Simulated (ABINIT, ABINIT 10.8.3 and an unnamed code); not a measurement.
# SiC (Moissanite): one GW calculation in two programs

Wanted: a cross-check of GW on SiC (Moissanite) between programs and kinds of potentials.

Method: PBE and many-body steps on it, plane waves, in ABINIT 10.8.3 and the unnamed code.

### Step 1. The starting structure

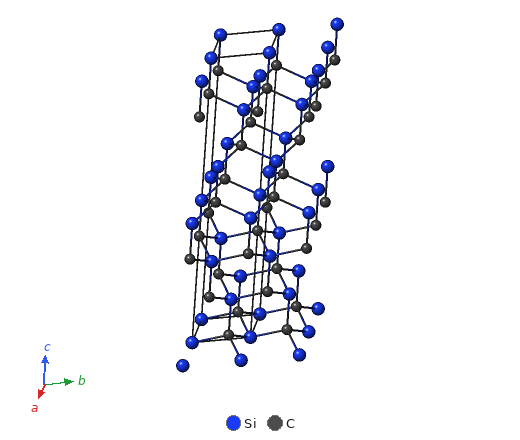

The cell as given, slightly off an axis (silicon blue, carbon dark grey). 2×2×1 cells are drawn. Bonds to atoms that aren't drawn are left out. Some periodic images of atoms are drawn too.

The cell and positions come from the Crystallography Open Database and are kept as given unless a step says otherwise.

### Step 2. Empty states on the mesh, 6×6×1 mesh, 653 bands

This step: ABINIT 10.8.3; DFT, PBE, plane waves, norm-conserving pseudopotentials.

The sums over transitions need many empty states on a uniform mesh; this step solves for them.

run.abi

```
acell 3*1.0 Angstrom
rprim 
  3.081000000023 -0.000000000005 0.000000000000
  -1.540500000007 2.668224269083 0.000000000000
  0.000000000000 0.000000000000 15.124800000000
ntypat 2
znucl 14 6
natom 12
typat 1 1 1 1 1 1 2 2 2 2 2 2
xred 
  0.000000000000 0.000000000000 0.000000000000
  0.000000000000 0.000000000000 0.500000000000
  0.333333333333 0.666666666667 0.166400000000
  0.666666666667 0.333333333333 0.666400000000
  0.666666666667 0.333333333333 0.332900000000
  0.333333333333 0.666666666667 0.832900000000
  0.333333333333 0.666666666667 0.041200000000
  0.666666666667 0.333333333333 0.541200000000
  0.666666666667 0.333333333333 0.208000000000
  0.333333333333 0.666666666667 0.708000000000
  0.000000000000 0.000000000000 0.374600000000
  0.000000000000 0.000000000000 0.874600000000
pp_dirpath "pseudos"
pseudos "Si.upf, C.upf"
ecut 37
ngkpt 6 6 1
nshiftk 1
shiftk 0 0 0
kptopt 1
chksymbreak 0
iscf -2
irdden 1
istwfk *1
nband 653
nbdbuf 58
tolwfr 1e-09
nstep 60
prtvol 0
indata_prefix "in"
outdata_prefix "out"
tmpdata_prefix "tmp"
```

On the command line:

```sh
OMP_NUM_THREADS=1 mpirun -n 8 abinit run.abi > log
```

Numbers of over 12 decimals in the logs are rounded to 6 here.

The log of the run:

```text
.Version 10.8.3 of ABINIT. v10.8.2 released Aug 2026.

 Symmetries : space group P6_3 m c (#186); Bravais hP (primitive hexag.)
[... echo of the input left out ...]
== DATASET  1 ==================================================================
-   mpi_nproc: 8, omp_nthreads: 1 (-1 if OMP is not activated)
-    --> not optimal distribution: autoparal keyword recommended in input file <--

--- !DatasetInfo
iteration_state: {dtset: 1, }
dimensions: {natom: 12, nkpt: 7, mband: 653, nsppol: 1, nspinor: 1, nspden: 1, mpw: 9084, }
cutoff_energies: {ecut:  37.0, pawecutdg:  -1.0, }
[...]
5.76939    5.76939    5.77854    5.77854    5.82514    5.82712    5.82713    5.84845
   5.84847    5.85852    5.86101    5.88418    5.88475    5.90784    5.91004    5.91216
   5.91672    5.94570    5.95642    5.96160    5.96568
 prteigrs : prtvol=0 or 1, do not print more k-points.

== END DATASET(S) ==============================================================
================================================================================

 -outvars: echo values of variables after computation  --------
            nband         653
             nkpt           7
          spgroup         186
 [... the other variables as echoed above ...]

 Calculation completed.
```

Wall time 9 min (8 MPI ranks of Arm Neoverse V2, shared host); peak memory 1.7 GiB; 72 min of CPU time.

This step gave:

```yaml
gap: 2.017 eV
k_of_the_valence_top: 0, 0, 0
k_of_the_conduction_bottom: 0.5, 0, 0
least_direct_gap: 3.123 eV
k_points_computed: 7
lowest_point_of_the_top_converged_band_above_the_valence_top: 144.1210 eV
```

On this mesh the gap is 2.017 eV.

The density comes from a self-consistent run that is not shown.

### Step 3. Screening, 6×6×1 mesh, 257 bands, screening to 141.5 eV

The RPA dielectric matrix is built and inverted for each q.

This step: RPA screening on PBE, plane waves, norm-conserving pseudopotentials.

Changes to run.abi since step 2:

```diff
@@ -30,10 +30,11 @@
 chksymbreak 0
-iscf -2
-irdden 1
 istwfk *1
-nband 653
-nbdbuf 58
-tolwfr 1e-09
-nstep 60
-prtvol 0
+occopt 1
+irdwfk 1
+optdriver 3
+nband 257
+ecuteps 5.2
+inclvkb 2
+awtr 1
+symchi 1
 indata_prefix "in"
```

The log of the run:

```text
.Version 10.8.3 of ABINIT. v10.8.2 released Aug 2026.

 Symmetries : space group P6_3 m c (#186); Bravais hP (primitive hexag.)
[... echo of the input left out ...]
== DATASET  1 ==================================================================
-   mpi_nproc: 8, omp_nthreads: 1 (-1 if OMP is not activated)

--- !DatasetInfo
iteration_state: {dtset: 1, }
dimensions: {natom: 12, nkpt: 7, mband: 257, nsppol: 1, nspinor: 1, nspden: 1, mpw: 9084, }
cutoff_energies: {ecut:  37.0, pawecutdg:  -1.0, }
electrons: {nelect:   4.80000000E+01, charge:   0.00000000E+00, occopt:   1.00000000E+00, tsmear:   1.00000000E-02, }

 SCREENING: Calculation of the susceptibility and dielectric matrices

 Based on a program developped by R.W. Godby, V. Olevano, G. Onida, and L. Reining.
 Incorporated in ABINIT by V. Olevano, G.-M. Rignanese, and M. Torrent.
.Using double precision arithmetic ; gwpc =  8

[... cell and pseudopotentials left out ...]
--------------------------------------------------------------------------------

 ==== K-mesh for the wavefunctions ====
 Number of points in the irreducible wedge :     7
[... list of points left out ...]
 Together with 12 symmetry operations and time-reversal symmetry
 yields    36 points in the full Brillouin Zone.

 ==== Q-mesh for the screening function ====
 Number of points in the irreducible wedge :     7
[... list of points left out ...]
 Together with 12 symmetry operations and time-reversal symmetry
 yields    36 points in the full Brillouin Zone.

 setmesh: FFT mesh size selected  =    20x   20x  108
          total number of points  =        43200

 vcoul_init : cutoff-mode = AUXILIARY_FUNCTION
 q-points for optical limit:   1
     1)      0.000010    0.000020    0.000030

- screening: taking advantage of time-reversal symmetry
- Maximum band index for partially occupied states nbvw = 24
- Remaining bands to be divided among processors   nbcw = 233
- Number of bands treated by each node ~29

 Number of electrons calculated from density =   48.0000; Expected =   48.0000
 average of density, n =  0.057206
 r_s =    1.6100
 omega_plasma =   23.0715 [eV]

 calculating chi0 at frequencies [eV] :
  1    0.000000E+00    0.000000E+00
  2    0.000000E+00    2.307151E+01

--------------------------------------------------------------------------------
  q-point number  1        q = ( 0.000000, 0.000000, 0.000000) [r.l.u.]
--------------------------------------------------------------------------------
[... chi0 elements left out ...]
 For q-point:  0.000010 0.000020 0.000030
  dielectric constant =   6.9781
  dielectric constant without local fields =   7.6263

  Average fulfillment of the sum rule on Im[epsilon] for q-point    1 :     88.33  [%]
[... wings left out ...]
  q-point number  2        q = ( 0.166667, 0.000000, 0.000000) [r.l.u.]
--------------------------------------------------------------------------------
[... chi0 elements left out ...]
  Average fulfillment of the sum rule on Im[epsilon] for q-point    2 :     88.44  [%]

 [... 5 further q-points ...]
```

Run time: 2.8 min. Hardware: 8 MPI ranks; peak memory 4 GiB.

This step gave:

```
ε∞ with local fields, on this mesh, along the program's q direction : 6.978
the same without local fields                                       : 7.626
plasma frequency                                                    : 23.07 eV
plane waves in the screening matrix                                 : 431
```

Local fields lower ε∞ by 8 %. On a Γ-centred mesh this coarse the value itself is usually too large, while a short band sum pulls it down.

### Step 4. ABINIT, norm-conserving, Godby-Needs plasmon pole

The self-energy is evaluated for the states that the input lists, and the levels follow from it, in one-shot runs by the linearised quasiparticle equation.

This step: G0W0 on PBE, plane waves, norm-conserving pseudopotentials.

Changes to run.abi since step 3:

```diff
@@ -33,8 +33,17 @@
 irdwfk 1
-optdriver 3
+optdriver 4
 nband 257
+gwcalctyp 0
+ecutsigx 37
+symsigma 1
+nkptgw 2
+kptgw 
+  0.0000000000 0.0000000000 0.0000000000
+  0.5000000000 0.0000000000 0.0000000000
+bdgw 
+  23 26
+  23 26
 ecuteps 5.2
-inclvkb 2
-awtr 1
-symchi 1
+irdscr 1
+ppmodel 1
 indata_prefix "in"
```

The log of the run:

```text
.Version 10.8.3 of ABINIT. v10.8.2 released Aug 2026.

 Symmetries : space group P6_3 m c (#186); Bravais hP (primitive hexag.)
[... echo of the input left out ...]
== DATASET  1 ==================================================================
-   mpi_nproc: 8, omp_nthreads: 1 (-1 if OMP is not activated)

--- !DatasetInfo
iteration_state: {dtset: 1, }
dimensions: {natom: 12, nkpt: 7, mband: 257, nsppol: 1, nspinor: 1, nspden: 1, mpw: 9084, }
cutoff_energies: {ecut:  37.0, pawecutdg:  -1.0, }
electrons: {nelect:   4.80000000E+01, charge:   0.00000000E+00, occopt:   1.00000000E+00, tsmear:   1.00000000E-02, }

 SIGMA: Calculation of the GW corrections

 Based on a program developped by R.W. Godby, V. Olevano, G. Onida, and L. Reining.
 Incorporated in ABINIT by V. Olevano, G.-M. Rignanese, and M. Torrent.
.Using double precision arithmetic ; gwpc =  8

[... cell and pseudopotentials left out ...]
--------------------------------------------------------------------------------

 ==== K-mesh for the wavefunctions ====
 Number of points in the irreducible wedge :     7
[... list of points left out ...]
 Together with 12 symmetry operations and time-reversal symmetry
 yields    36 points in the full Brillouin Zone.

 ==== Q-mesh for screening function ====
 Number of points in the irreducible wedge :     7
[... list of points left out ...]
 Together with 12 symmetry operations and time-reversal symmetry
 yields    36 points in the full Brillouin Zone.

 vcoul_init : cutoff-mode = AUXILIARY_FUNCTION
 q-points for optical limit:   1
     1)      0.000010    0.000020    0.000030
 setmesh: FFT mesh size selected  =    27x   27x  160
          total number of points  =       116640

 Number of electrons calculated from density =   48.0000; Expected =   48.0000
 average of density, n =  0.057206
 r_s =    1.6100
 omega_plasma =   23.0715 [eV]

 === KS Band Gaps ===
  >>>> For spin  1
   Minimum direct gap =   3.1231 [eV], located at k-point      :   0.5000  0.0000  0.0000
   Fundamental gap    =   2.0167 [eV], Top of valence bands at :   0.0000  0.0000  0.0000
                                       Bottom of conduction at :   0.5000  0.0000  0.0000
 SIGMA fundamental parameters:
 PLASMON POLE MODEL  1
 number of plane-waves for SigmaX                 8941
 number of plane-waves for SigmaC and W            431
 number of plane-waves for wavefunctions          8941
 number of bands                                   257
 number of independent spin polarizations            1
 number of spinorial components                      1
 number of k-points in IBZ                           7
 number of q-points in IBZ                           7
 number of symmetry operations                      12
 number of k-points in BZ                           36
 number of q-points in BZ                           36
 number of frequencies for dSigma/dE                 9
 frequency step for dSigma/dE [eV]                0.25
 number of omega for Sigma on real axis              0
 max omega for Sigma on real axis  [eV]           0.00
 zcut for avoiding poles [eV]                     0.10

 EPSILON^-1 parameters (SCR file):
 dimension of the eps^-1 matrix on file            431
 dimension of the eps^-1 matrix used               431
 number of plane-waves for wavefunctions          8941
 number of bands                                   257
 number of q-points in IBZ                           7
 number of frequencies                               2
 number of real frequencies                          1
 number of imag frequencies                          1

 matrix elements of self-energy operator (all in [eV])

 Perturbative Calculation

--- !SelfEnergy_ee
iteration_state: {dtset: 1, }
kpoint     : [   0.000,    0.000,    0.000, ]
spin       : 1
KS_gap     :    5.164
QP_gap     :    5.997
Delta_QP_KS:    0.833
data: !SigmaeeData |
     Band     E0 <VxcDFT>   SigX SigC(E0)      Z dSigC/dE  Sig(E)    E-E0       E
       23   6.871 -14.954 -17.604   2.282   0.794  -0.259 -15.247  -0.293   6.579
       24   6.871 -14.954 -17.604   2.282   0.794  -0.259 -15.247  -0.293   6.579
       25  12.036 -12.147  -6.933  -4.544   0.807  -0.240 -11.607   0.540  12.576
       26  12.207 -12.097  -6.845  -4.591   0.806  -0.241 -11.564   0.533  12.740

--- !SelfEnergy_ee
iteration_state: {dtset: 1, }
kpoint     : [   0.500,    0.000,    0.000, ]
spin       : 1
KS_gap     :    3.123
QP_gap     :    3.910
Delta_QP_KS:    0.787
data: !SigmaeeData |
     Band     E0 <VxcDFT>   SigX SigC(E0)      Z dSigC/dE  Sig(E)    E-E0       E
       23   5.209 -13.906 -16.983   2.457   0.792  -0.263 -14.397  -0.491   4.718
       24   5.765 -14.499 -17.613   2.550   0.791  -0.264 -14.946  -0.446   5.318
       25   8.888 -10.928  -6.753  -3.760   0.818  -0.223 -10.588   0.340   9.228
       26   9.078 -10.777  -6.493  -3.872   0.819  -0.222 -10.439   0.338   9.416

== END DATASET(S) ==============================================================
================================================================================

 -outvars: echo values of variables after computation  --------
           etotal      0.0000000000E+00
            nband         257
             nkpt           7
          spgroup         186
 [... the other variables as echoed above ...]

 Calculation completed.
```

Elapsed: 25 s, on 8 MPI ranks; peak memory 2.9 GiB; 3.3 min of CPU time.

This step gave:

| Quantity | Value |
| --- | --- |
| G0W0 gap on the points computed | 2.649 eV |
| starting gap on the mesh | 2.017 eV |
| k of the valence top | 0, 0, 0 |
| k of the conduction bottom | 0.5, 0, 0 |
| Z at the valence top | 0.794 |
| Z at the conduction bottom | 0.818 |
| least direct G0W0 gap on the computed points | 3.91 eV |

The gap on the mesh goes from 2.02 eV to 2.65 eV, a correction of +0.63 eV.

### Step 5. Screening, 6×6×1 mesh, 257 bands, screening to 141.5 eV

This step: RPA screening on PBE, plane waves, norm-conserving pseudopotentials.

Changes to run.abi since step 4:

```diff
@@ -33,17 +33,14 @@
 irdwfk 1
-optdriver 4
+optdriver 3
 nband 257
-gwcalctyp 0
-ecutsigx 37
-symsigma 1
-nkptgw 2
-kptgw 
-  0.0000000000 0.0000000000 0.0000000000
-  0.5000000000 0.0000000000 0.0000000000
-bdgw 
-  23 26
-  23 26
 ecuteps 5.2
-irdscr 1
-ppmodel 1
+inclvkb 2
+awtr 1
+symchi 1
+gwcalctyp 2
+nfreqre 16
+freqremax 40 eV
+nfreqim 8
+spmeth 1
+nomegasf 120
 indata_prefix "in"
```

The log of the run:

```text
.Version 10.8.3 of ABINIT. v10.8.2 released Aug 2026.

 Symmetries : space group P6_3 m c (#186); Bravais hP (primitive hexag.)
[... echo of the input left out ...]
== DATASET  1 ==================================================================
-   mpi_nproc: 8, omp_nthreads: 1 (-1 if OMP is not activated)

--- !DatasetInfo
iteration_state: {dtset: 1, }
dimensions: {natom: 12, nkpt: 7, mband: 257, nsppol: 1, nspinor: 1, nspden: 1, mpw: 9084, }
cutoff_energies: {ecut:  37.0, pawecutdg:  -1.0, }
electrons: {nelect:   4.80000000E+01, charge:   0.00000000E+00, occopt:   1.00000000E+00, tsmear:   1.00000000E-02, }

 SCREENING: Calculation of the susceptibility and dielectric matrices

 Based on a program developped by R.W. Godby, V. Olevano, G. Onida, and L. Reining.
 Incorporated in ABINIT by V. Olevano, G.-M. Rignanese, and M. Torrent.
.Using double precision arithmetic ; gwpc =  8

[... cell and pseudopotentials left out ...]
--------------------------------------------------------------------------------

 ==== K-mesh for the wavefunctions ====
 Number of points in the irreducible wedge :     7
[... list of points left out ...]
 Together with 12 symmetry operations and time-reversal symmetry
 yields    36 points in the full Brillouin Zone.

 ==== Q-mesh for the screening function ====
 Number of points in the irreducible wedge :     7
[... list of points left out ...]
 Together with 12 symmetry operations and time-reversal symmetry
 yields    36 points in the full Brillouin Zone.

 setmesh: FFT mesh size selected  =    20x   20x  108
          total number of points  =        43200

 vcoul_init : cutoff-mode = AUXILIARY_FUNCTION
 q-points for optical limit:   1
     1)      0.000010    0.000020    0.000030

- screening: taking advantage of time-reversal symmetry
- Maximum band index for partially occupied states nbvw = 24
- Remaining bands to be divided among processors   nbcw = 233
- Number of bands treated by each node ~29

 Number of electrons calculated from density =   48.0000; Expected =   48.0000
 average of density, n =  0.057206
 r_s =    1.6100
 omega_plasma =   23.0715 [eV]

 calculating chi0 at frequencies [eV] :
  1    0.000000E+00    0.000000E+00
  2    2.666667E+00    0.000000E+00
  3    5.333333E+00    0.000000E+00
[...]
23    0.000000E+00    5.875913E+01
 24    0.000000E+00    8.273349E+01

--------------------------------------------------------------------------------
  q-point number  1        q = ( 0.000000, 0.000000, 0.000000) [r.l.u.]
--------------------------------------------------------------------------------
[... chi0 elements left out ...]
  [... further frequencies ...]

 No. of calculated frequencies >  15, stop printing
 For q-point:  0.000010 0.000020 0.000030
  dielectric constant =   6.9996
  dielectric constant without local fields =   7.6510

  Average fulfillment of the sum rule on Im[epsilon] for q-point    1 :     88.33  [%]
[... wings left out ...]
  q-point number  2        q = ( 0.166667, 0.000000, 0.000000) [r.l.u.]
--------------------------------------------------------------------------------
[... chi0 elements left out ...]
  [... further frequencies ...]

 No. of calculated frequencies >  15, stop printing
  Average fulfillment of the sum rule on Im[epsilon] for q-point    2 :     88.44  [%]

 [... 5 further q-points ...]
```

The job ended after 4.4 min (8 MPI ranks; peak memory 5.2 GiB; 35 min of CPU time).

This step gave:

```
ε∞ with local fields, on this mesh, along the program's q direction : 7.000
the same without local fields                                       : 7.651
plasma frequency                                                    : 23.07 eV
plane waves in the screening matrix                                 : 431
```

[end of part 1 of 2]

[Paths, hosts, dates, memory and timing lines, banners, echoed tables and standing remarks are left out of the program output.]

[Logs are printed without paths, hosts, clocks, repeated set-up lines and the standing remarks that a program may print on its own settings, such as how far it seeks lower states.]

[Runs of the session that timed out or met a known fault of the program may be left out.]

[Hosts, paths, dates, database ids (printed as entryN), source tags and the programs' standing remarks are cut or masked in the printed files.]

[G0W0 gaps are taken among the corrected bands and points alone; a level outside them can change the order at an edge.]

[Where the unnamed code stands beside ABINIT at settings called matched, ABINIT's density can come from a denser mesh and the files from another edition; pairs whose starting gaps differed by over 0.03 eV were left out, so agreement reads better than it is.]
